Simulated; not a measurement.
**Molecular dynamics, with input and output: PH3SO**

The run: molecular dynamics of PH3SO, SMILES OPS. Method and program: RKS r2SCAN-d4/def2-SVP.

The geometry comes from this level: PBE0-D4/def2-TZVP. Figures and captions count atoms from 1; the log counts them from 0 in places.

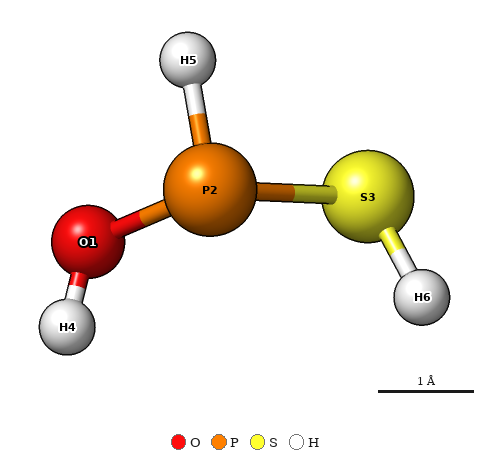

*The starting structure (ball-and-stick view, seen at a tilt; atoms are numbered from 1 in the order of the input).*

Bond lengths as drawn: H–O 0.96 Å, H–P 1.42 Å, H–S 1.34 Å, O–P 1.65 Å and P–S 2.11 Å.

## The input
```yaml
crystal:
  periodic: [false, false, false]
  atoms:
    - {symbol: O, position_ang: [-1.362075, 0.079620, -0.529974]}
    - {symbol: P, position_ang: [0.067982, 0.705542, -0.003595]}
    - {symbol: S, position_ang: [1.401233, -0.927629, 0.125203]}
    - {symbol: H, position_ang: [-1.987046, 0.022031, 0.198108]}
    - {symbol: H, position_ang: [0.527495, 1.032954, -1.302933]}
    - {symbol: H, position_ang: [1.394411, -0.976618, 1.466991]}
basis:
  gaussian: {orbitals: def2-SVP}
hamiltonian: {xc: {name: r2SCAN}, dispersion: d4}
md: {timestep: 1 fs, n_steps: 20, ensemble: nvt_nose_hoover, temperature: 700, initial_velocities: maxwell_boltzmann, seed: 330}
```

Hardware: 2 threads of Arm Neoverse V2, 23 GiB of memory available, shared host.

Run as:
```bash
dft run in.yaml --threads 2 --pin off --events-out ev --progress --plain --max-ram 4352MiB
```

## Output
```
Functional definition: r2SCAN
  name "r2SCAN"
  cite "Furness, Kaplan, Ning, Perdew & Sun, J. Phys. Chem. Lett. 11, 8208 (2020) doi:10.1021/acs.jpclett.0c02405"
  cite "Furness, Kaplan, Ning, Perdew & Sun, J. Phys. Chem. Lett. 11, 9248 (2020) doi:10.1021/acs.jpclett.0c03077"
  parent r2scan
  parameter k0 = 0.174
  parameter k1 = 0.065
  parameter a1 = 4.9479
  exchange = r2scan_x(k0 = k0, k1 = k1, a1 = a1)
  correlation = r2scan_c
729 factors; their error is unknown
mean field evaluation 1: about -22206.4218 eV, gradient 4.6e1 eV
mean field evaluation 2: about -22187.5670 eV, gradient 1.1e2 eV
mean field evaluation 4: about -22210.0033 eV, gradient 5.8e0 eV
mean field evaluation 8: about -22210.0781 eV, gradient 9.4e-2 eV
mean field evaluation 16: about -22210.0781 eV, gradient 6.3e-6 eV
mean field -22210.07814913 eV, -816.2053174489 hartree, gradient 6.3e-6 eV, S^2 0.000000; 0 other end points of the search recorded, 0 dependent functions left out
the calculation of the forces begins
reference -22210.07815647 eV, -816.2053177186 hartree; 21, 21 occupied and 44, 44 virtual orbitals, 729 factors
md step     0: t =     0.00 fs  T =   700.0 K  F+E_penalty+E_count = -22210.10422833 eV  E_kin = 0.361928 eV  conserved = -22209.74230034 eV  (27 SCF iters)
these checks for a lower state are left out or cut short: starts, cluster_reference, orbital_swaps, neighbouring_geometries, increment
729 factors; their error is unknown
mean field -22210.01791921 eV, -816.2031040401 hartree, gradient 6.5e-5 eV, S^2 0.000000; 0 other end points of the search recorded, 0 dependent functions left out
[... from here on the field's lines of each further geometry are left out, up to the last ...]
md step     1: t =     1.00 fs  T =   599.5 K  F+E_penalty+E_count = -22210.04398220 eV  E_kin = 0.309977 eV  conserved = -22209.73400593 eV  (25 SCF iters, 3 dispersion substeps)
md step     2: t =     2.00 fs  T =   526.0 K  F+E_penalty+E_count = -22209.99881003 eV  E_kin = 0.271979 eV  conserved = -22209.72684084 eV  (25 SCF iters, 3 dispersion substeps)
md step     3: t =     3.00 fs  T =   614.8 K  F+E_penalty+E_count = -22210.05648629 eV  E_kin = 0.317898 eV  conserved = -22209.73862062 eV  (26 SCF iters, 3 dispersion substeps)
md step     4: t =     4.00 fs  T =   635.2 K  F+E_penalty+E_count = -22210.06825081 eV  E_kin = 0.328444 eV  conserved = -22209.73987187 eV  (26 SCF iters, 3 dispersion substeps)
md step     5: t =     5.00 fs  T =   513.3 K  F+E_penalty+E_count = -22209.99841502 eV  E_kin = 0.265379 eV  conserved = -22209.73313898 eV  (26 SCF iters, 3 dispersion substeps)
md step     6: t =     6.00 fs  T =   405.9 K  F+E_penalty+E_count = -22209.93922235 eV  E_kin = 0.209891 eV  conserved = -22209.72947618 eV  (26 SCF iters, 3 dispersion substeps)
md step     7: t =     7.00 fs  T =   418.9 K  F+E_penalty+E_count = -22209.94785414 eV  E_kin = 0.216591 eV  conserved = -22209.73146324 eV  (26 SCF iters, 3 dispersion substeps)
md step     8: t =     8.00 fs  T =   494.0 K  F+E_penalty+E_count = -22209.99314382 eV  E_kin = 0.255396 eV  conserved = -22209.73802695 eV  (26 SCF iters, 3 dispersion substeps)
md step     9: t =     9.00 fs  T =   468.4 K  F+E_penalty+E_count = -22209.98198115 eV  E_kin = 0.242157 eV  conserved = -22209.74020239 eV  (28 SCF iters, 3 dispersion substeps)
md step    10: t =    10.00 fs  T =   339.3 K  F+E_penalty+E_count = -22209.90366326 eV  E_kin = 0.175438 eV  conserved = -22209.72870101 eV  (26 SCF iters, 3 dispersion substeps)
md step    11: t =    11.00 fs  T =   352.7 K  F+E_penalty+E_count = -22209.91214271 eV  E_kin = 0.182361 eV  conserved = -22209.73035927 eV  (26 SCF iters, 3 dispersion substeps)
md step    12: t =    12.00 fs  T =   474.9 K  F+E_penalty+E_count = -22209.98620275 eV  E_kin = 0.245523 eV  conserved = -22209.74140076 eV  (26 SCF iters, 3 dispersion substeps)
md step    13: t =    13.00 fs  T =   456.2 K  F+E_penalty+E_count = -22209.97275890 eV  E_kin = 0.235892 eV  conserved = -22209.73776387 eV  (25 SCF iters, 3 dispersion substeps)
md step    14: t =    14.00 fs  T =   337.3 K  F+E_penalty+E_count = -22209.90423289 eV  E_kin = 0.174380 eV  conserved = -22209.73091540 eV  (26 SCF iters, 3 dispersion substeps)
md step    15: t =    15.00 fs  T =   293.2 K  F+E_penalty+E_count = -22209.87967795 eV  E_kin = 0.151584 eV  conserved = -22209.72930437 eV  (26 SCF iters, 3 dispersion substeps)
md step    16: t =    16.00 fs  T =   371.6 K  F+E_penalty+E_count = -22209.92455883 eV  E_kin = 0.192139 eV  conserved = -22209.73380701 eV  (27 SCF iters, 3 dispersion substeps)
md step    17: t =    17.00 fs  T =   446.0 K  F+E_penalty+E_count = -22209.96982874 eV  E_kin = 0.230600 eV  conserved = -22209.74085324 eV  (27 SCF iters, 3 dispersion substeps)
md step    18: t =    18.00 fs  T =   359.5 K  F+E_penalty+E_count = -22209.92188459 eV  E_kin = 0.185896 eV  conserved = -22209.73786224 eV  (28 SCF iters, 3 dispersion substeps)
md step    19: t =    19.00 fs  T =   226.9 K  F+E_penalty+E_count = -22209.84114913 eV  E_kin = 0.117319 eV  conserved = -22209.72590014 eV  (28 SCF iters, 3 dispersion substeps)
the calculation of the forces begins
reference -22209.85277249 eV, -816.1970350100 hartree; 21, 21 occupied and 44, 44 virtual orbitals, 729 factors
729 factors; their error is unknown
mean field evaluation 128: about -22209.8528 eV, gradient 4.4e-2 eV
mean field -22209.85276520 eV, -816.1970347421 hartree, gradient 6.1e-5 eV, S^2 0.000000; 1 other end points of the search recorded, 0 dependent functions left out
the calculation of the forces begins
reference -22209.85277249 eV, -816.1970350100 hartree; 21, 21 occupied and 44, 44 virtual orbitals, 729 factors
md step    20: t =    20.00 fs  T =   283.3 K  F+E_penalty+E_count = -22209.87868988 eV  E_kin = 0.146496 eV  conserved = -22209.73445379 eV  (29 SCF iters, 3 dispersion substeps)
```

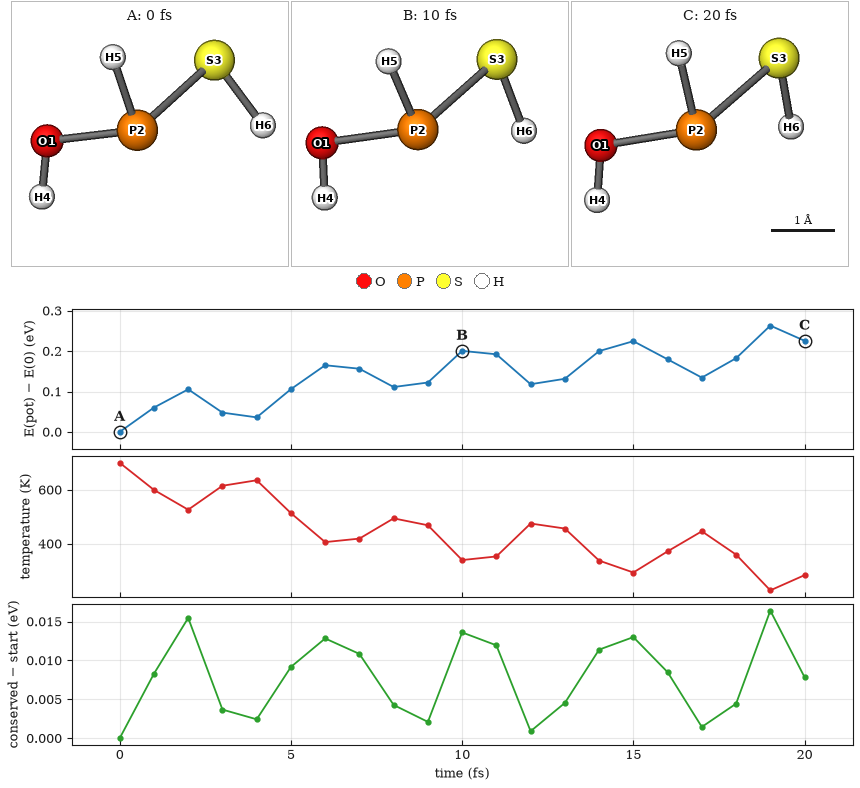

*Frames of the molecular dynamics (ball-and-stick, seen at a tilt) above the curves, on which the letters mark them.*

The trajectory kept here has 21 frames over 20 fs. The temperature starts at 700 K, ranges from 227 to 700 K and averages 358 K over the second half. The potential energy ends 0.226 eV above its first value. The conserved quantity stays within 0.016 eV. After an unweighted best fit of the last frame on the first, the root-mean-square displacement is 0.20 Å.

```
Total energy: -22209.87869718 eV, -816.1979877247 hartree
Atom 0 at    -1.480809     0.123305    -0.519131 Å, force     2.900581     0.100510    -2.301715 eV/Å
Atom 1 at     0.060918     0.701655    -0.025695 Å, force    -0.583529    -0.025690    -0.167549 eV/Å
Atom 2 at     1.482281    -0.935444     0.146426 Å, force    -1.023582    -0.277068     0.582828 eV/Å
Atom 3 at    -2.058818     0.117384     0.202655 Å, force    -1.410954     0.095544     2.137427 eV/Å
Atom 4 at     0.636770     1.015189    -1.325124 Å, force    -0.502653    -0.156199     0.346510 eV/Å
Atom 5 at     0.880737    -1.379580     1.316593 Å, force     0.620137     0.262904    -0.597501 eV/Å
Dipole moment:    -0.229134     0.056522     0.286189 e Å
```

## Trajectory as extended XYZ (Å, eV, eV/Å), 21 frames, from step=0 to step=20
```
6
Properties=species:S:1:pos:R:3:forces:R:3 step=0 time_fs=0.0 energy=-22210.10423 temperature=700.0
O    -1.3621    0.0796   -0.5300   -0.4668  -0.2154  -0.4719
P     0.0680    0.7055   -0.0036    0.2061   0.5379   0.3206
S     1.4012   -0.9276    0.1252    0.3417  -0.3260  -0.1960
H    -1.9870    0.0220    0.1981   -0.1749  -0.0148   0.2625
H     0.5275    1.0330   -1.3029    0.0941   0.0500  -0.1675
H     1.3944   -0.9766    1.4670   -0.0003  -0.0317   0.2522
6
Properties=species:S:1:pos:R:3:forces:R:3 step=1 time_fs=1.0 energy=-22210.04398 temperature=599.5
O    -1.3720    0.0808   -0.5301    1.3124  -0.0083  -2.1597
P     0.0697    0.7045   -0.0037    0.0765   0.5377  -0.0751
S     1.4052   -0.9274    0.1268    0.3177  -0.2872  -0.6129
H    -1.9538    0.0390    0.1834   -1.7982  -0.1669   2.1079
H     0.5094    1.0453   -1.3210    0.0974  -0.0394   0.1232
H     1.3570   -1.0002    1.4537   -0.0057  -0.0359   0.6167
6
Properties=species:S:1:pos:R:3:forces:R:3 step=2 time_fs=2.0 energy=-22209.99881 temperature=526.0
O    -1.3812    0.0819   -0.5315    1.9578   0.0622  -2.6571
P     0.0714    0.7036   -0.0038   -0.0472   0.5480  -0.4195
S     1.4094   -0.9272    0.1282    0.3056  -0.2525  -0.8103
H    -1.9378    0.0544    0.1889   -2.3107  -0.1926   2.7405
H     0.4922    1.0573   -1.3378    0.1123  -0.1242   0.3794
H     1.3195   -1.0242    1.4462   -0.0179  -0.0409   0.7670
6
Properties=species:S:1:pos:R:3:forces:R:3 step=3 time_fs=3.0 energy=-22210.05649 temperature=614.8
O    -1.3892    0.0831   -0.5345    0.9885   0.0486  -1.1307
P     0.0732    0.7028   -0.0041   -0.1762   0.5590  -0.6607
S     1.4136   -0.9271    0.1294    0.2800  -0.2404  -0.7263
H    -1.9439    0.0679    0.2206   -1.2286  -0.1440   1.3174
H     0.4761    1.0681   -1.3510    0.1469  -0.1932   0.5578
H     1.2818   -1.0485    1.4462   -0.0106  -0.0300   0.6424
6
Properties=species:S:1:pos:R:3:forces:R:3 step=4 time_fs=4.0 energy=-22210.06825 temperature=635.2
O    -1.3966    0.0844   -0.5382   -0.2949   0.0666   0.9124
P     0.0748    0.7023   -0.0046   -0.3248   0.5528  -0.7852
S     1.4179   -0.9270    0.1304    0.2185  -0.2571  -0.4169
H    -1.9618    0.0800    0.2649    0.1689  -0.1295  -0.6479
H     0.4614    1.0770   -1.3589    0.1984  -0.2391   0.6390
H     1.2440   -1.0731    1.4522    0.0339   0.0063   0.2986
6
Properties=species:S:1:pos:R:3:forces:R:3 step=5 time_fs=5.0 energy=-22209.99841 temperature=513.3
O    -1.4042    0.0856   -0.5413   -1.0180   0.1266   2.2668
P     0.0764    0.7019   -0.0053   -0.4944   0.5156  -0.8011
S     1.4222   -0.9271    0.1312    0.1185  -0.2942  -0.0143
H    -1.9780    0.0909    0.3030    1.0193  -0.1536  -1.9384
H     0.4486    1.0837   -1.3606    0.2614  -0.2573   0.6197
H     1.2066   -1.0977    1.4611    0.1132   0.0630  -0.1326
6
Properties=species:S:1:pos:R:3:forces:R:3 step=6 time_fs=6.0 energy=-22209.93922 temperature=405.9
O    -1.4124    0.0870   -0.5431   -1.1405   0.1986   2.7977
P     0.0778    0.7017   -0.0063   -0.6777   0.4423  -0.7215
S     1.4266   -0.9272    0.1320   -0.0038  -0.3353   0.3520
H    -1.9845    0.1004    0.3225    1.2815  -0.1857  -2.4124
H     0.4383    1.0878   -1.3565    0.3316  -0.2458   0.5058
H     1.1702   -1.1217    1.4688    0.2089   0.1260  -0.5216
6
Properties=species:S:1:pos:R:3:forces:R:3 step=7 time_fs=7.0 energy=-22209.94785 temperature=418.9
O    -1.4212    0.0884   -0.5432   -0.7577   0.2610   2.5804
P     0.0790    0.7016   -0.0075   -0.8659   0.3350  -0.5611
S     1.4310   -0.9274    0.1330   -0.1261  -0.3647   0.6001
H    -1.9788    0.1080    0.3190    1.0472  -0.2048  -2.1438
H     0.4312    1.0897   -1.3475    0.4042  -0.2065   0.3108
H     1.1358   -1.1444    1.4715    0.2985   0.1800  -0.7864
6
Properties=species:S:1:pos:R:3:forces:R:3 step=8 time_fs=8.0 energy=-22209.99314 temperature=494.0
O    -1.4306    0.0900   -0.5417    0.1540   0.2965   1.5270
P     0.0800    0.7016   -0.0088   -1.0506   0.2022  -0.3418
S     1.4353   -0.9278    0.1341   -0.2283  -0.3707   0.6934
H    -1.9630    0.1137    0.2949    0.2917  -0.1941  -1.0481
H     0.4279    1.0895   -1.3355    0.4711  -0.1464   0.0598
H     1.1043   -1.1655    1.4666    0.3622   0.2125  -0.8903
6
Properties=species:S:1:pos:R:3:forces:R:3 step=9 time_fs=9.0 energy=-22209.98198 temperature=468.4
O    -1.4398    0.0918   -0.5393    1.5774   0.2907  -0.3853
P     0.0806    0.7017   -0.0103   -1.2210   0.0614  -0.0972
S     1.4396   -0.9282    0.1354   -0.2934  -0.3460   0.6222
H    -1.9444    0.1176    0.2608   -0.9692  -0.1409   0.8897
H     0.4292    1.0880   -1.3229    0.5217  -0.0794  -0.2057
H     1.0762   -1.1845    1.4532    0.3845   0.2143  -0.8239
6
Properties=species:S:1:pos:R:3:forces:R:3 step=10 time_fs=10.0 energy=-22209.90366 temperature=339.3
O    -1.4481    0.0938   -0.5372    2.8981   0.2641  -2.2258
P     0.0808    0.7018   -0.0118   -1.3608  -0.0601   0.1266
S     1.4438   -0.9288    0.1369   -0.3070  -0.2876   0.3923
H    -1.9351    0.1200    0.2353   -2.1284  -0.0707   2.7285
H     0.4355    1.0857   -1.3123    0.5440  -0.0242  -0.4286
H     1.0518   -1.2014    1.4319    0.3541   0.1786  -0.5930
6
Properties=species:S:1:pos:R:3:forces:R:3 step=11 time_fs=11.0 energy=-22209.91214 temperature=352.7
O    -1.4547    0.0959   -0.5364    2.9258   0.2794  -2.1389
P     0.0806    0.7019   -0.0133   -1.4480  -0.1335   0.2775
S     1.4479   -0.9294    0.1386   -0.2607  -0.1974   0.0295
H    -1.9461    0.1219    0.2358   -2.0105  -0.0530   2.6064
H     0.4469    1.0832   -1.3058    0.5265   0.0012  -0.5506
H     1.0308   -1.2167    1.4050    0.2669   0.1033  -0.2238
6
Properties=species:S:1:pos:R:3:forces:R:3 step=12 time_fs=12.0 energy=-22209.98620 temperature=474.9
O    -1.4595    0.0982   -0.5368    1.7394   0.3301  -0.2914
P     0.0799    0.7019   -0.0146   -1.4662  -0.1474   0.3152
S     1.4520   -0.9301    0.1402   -0.1657  -0.0831  -0.4043
H    -1.9764    0.1232    0.2613   -0.7008  -0.0834   0.6947
H     0.4634    1.0806   -1.3046    0.4594  -0.0127  -0.5354
H     1.0124   -1.2310    1.3759    0.1339  -0.0035   0.2212
6
Properties=species:S:1:pos:R:3:forces:R:3 step=13 time_fs=13.0 energy=-22209.97276 temperature=456.2
O    -1.4632    0.1007   -0.5375    0.5363   0.3560   1.4562
P     0.0788    0.7019   -0.0159   -1.4151  -0.1134   0.2324
S     1.4559   -0.9308    0.1417   -0.0611   0.0347  -0.8000
H    -2.0135    0.1237    0.2934    0.6083  -0.0984  -1.1328
H     0.4843    1.0780   -1.3085    0.3410  -0.0613  -0.3883
H     0.9952   -1.2453    1.3489   -0.0094  -0.1176   0.6326
6
Properties=species:S:1:pos:R:3:forces:R:3 step=14 time_fs=14.0 energy=-22209.90423 temperature=337.3
O    -1.4666    0.1035   -0.5373   -0.1367   0.3442   2.3388
P     0.0773    0.7019   -0.0171   -1.3092  -0.0555   0.0618
S     1.4599   -0.9315    0.1430   -0.0066   0.1215  -1.0248
H    -2.0447    0.1233    0.3147    1.3752  -0.0815  -2.0974
H     0.5085    1.0748   -1.3161    0.1834  -0.1279  -0.1552
H     0.9779   -1.2607    1.3279   -0.1061  -0.2009   0.8768
6
Properties=species:S:1:pos:R:3:forces:R:3 step=15 time_fs=15.0 energy=-22209.87968 temperature=293.2
O    -1.4701    0.1064   -0.5356   -0.2759   0.3091   2.4249
P     0.0753    0.7018   -0.0183   -1.1719   0.0017  -0.1407
S     1.4639   -0.9322    0.1440   -0.0540   0.1440  -0.9904
H    -2.0627    0.1220    0.3159    1.5986  -0.0446  -2.2589
H     0.5344    1.0703   -1.3252    0.0081  -0.1925   0.1006
H     0.9596   -1.2781    1.3153   -0.1050  -0.2178   0.8645
6
Properties=species:S:1:pos:R:3:forces:R:3 step=16 time_fs=16.0 energy=-22209.92456 temperature=371.6
O    -1.4738    0.1095   -0.5325    0.1101   0.2635   1.7847
P     0.0730    0.7018   -0.0195   -1.0267   0.0397  -0.3205
S     1.4678   -0.9329    0.1447   -0.2137   0.0941  -0.7142
H    -2.0655    0.1204    0.2956    1.2887   0.0009  -1.6847
H     0.5605    1.0640   -1.3333   -0.1627  -0.2393   0.3229
H     0.9403   -1.2976    1.3110    0.0044  -0.1589   0.6118
6
Properties=species:S:1:pos:R:3:forces:R:3 step=17 time_fs=17.0 energy=-22209.96983 temperature=446.0
O    -1.4774    0.1128   -0.5283    1.1203   0.2173   0.3316
P     0.0704    0.7017   -0.0209   -0.8922   0.0497  -0.4366
S     1.4717   -0.9335    0.1451   -0.4475  -0.0054  -0.3069
H    -2.0559    0.1188    0.2590    0.3461   0.0449  -0.2897
H     0.5850    1.0554   -1.3384   -0.3113  -0.2599   0.4733
H     0.9210   -1.3186    1.3126    0.1846  -0.0466   0.2282
6
Properties=species:S:1:pos:R:3:forces:R:3 step=18 time_fs=18.0 energy=-22209.92188 temperature=359.5
O    -1.4803    0.1162   -0.5240    2.6385   0.1808  -1.7369
P     0.0675    0.7017   -0.0223   -0.7766   0.0341  -0.4597
S     1.4755   -0.9341    0.1455   -0.6935  -0.1186   0.0997
H    -2.0430    0.1176    0.2197   -1.1211   0.0740   1.7214
H     0.6065    1.0443   -1.3389   -0.4243  -0.2517   0.5310
H     0.9035   -1.3400    1.3163    0.3770   0.0814  -0.1554
6
Properties=species:S:1:pos:R:3:forces:R:3 step=19 time_fs=19.0 energy=-22209.84115 temperature=226.9
O    -1.4817    0.1197   -0.5206    3.6305   0.1519  -3.0807
P     0.0643    0.7017   -0.0240   -0.6766   0.0049  -0.3711
S     1.4790   -0.9347    0.1459   -0.8968  -0.2155   0.4115
H    -2.0409    0.1171    0.1968   -2.0986   0.0829   2.9983
H     0.6240    1.0308   -1.3344   -0.4904  -0.2160   0.4879
H     0.8896   -1.3607    1.3186    0.5319   0.1918  -0.4458
6
Properties=species:S:1:pos:R:3:forces:R:3 step=20 time_fs=20.0 energy=-22209.87869 temperature=283.3
O    -1.4808    0.1233   -0.5191    2.9006   0.1005  -2.3017
P     0.0609    0.7017   -0.0257   -0.5835  -0.0257  -0.1675
S     1.4823   -0.9354    0.1464   -1.0236  -0.2771   0.5828
H    -2.0588    0.1174    0.2027   -1.4110   0.0955   2.1374
H     0.6368    1.0152   -1.3251   -0.5027  -0.1562   0.3465
H     0.8807   -1.3796    1.3166    0.6201   0.2629  -0.5975
```

## Results in brief

- outcome: finished
- mean temperature over the second half: 358 K
- trajectory: 20 steps, 20 fs
- ensemble: nvt_nose_hoover
- temperature in the input: 700 K
- time step: 1 fs
- potential energy (last step): −22209.8787 eV
- mean-field energy (last step): −22209.8528 eV
- dispersion energy (last step): −0.0259 eV
- SCF solution under orbital rotations (last step): stable
- largest force (length of the vector) (last step): 3.704 eV/Å
- dipole moment (last step): 1.78 D
- wall time: 30 s (CPU time 57 s)
- peak memory: 0.32 GiB

So short a trajectory is not equilibrated. The temperature stays far from the 700 K of the thermostat over the second half: the run isn't equilibrated.
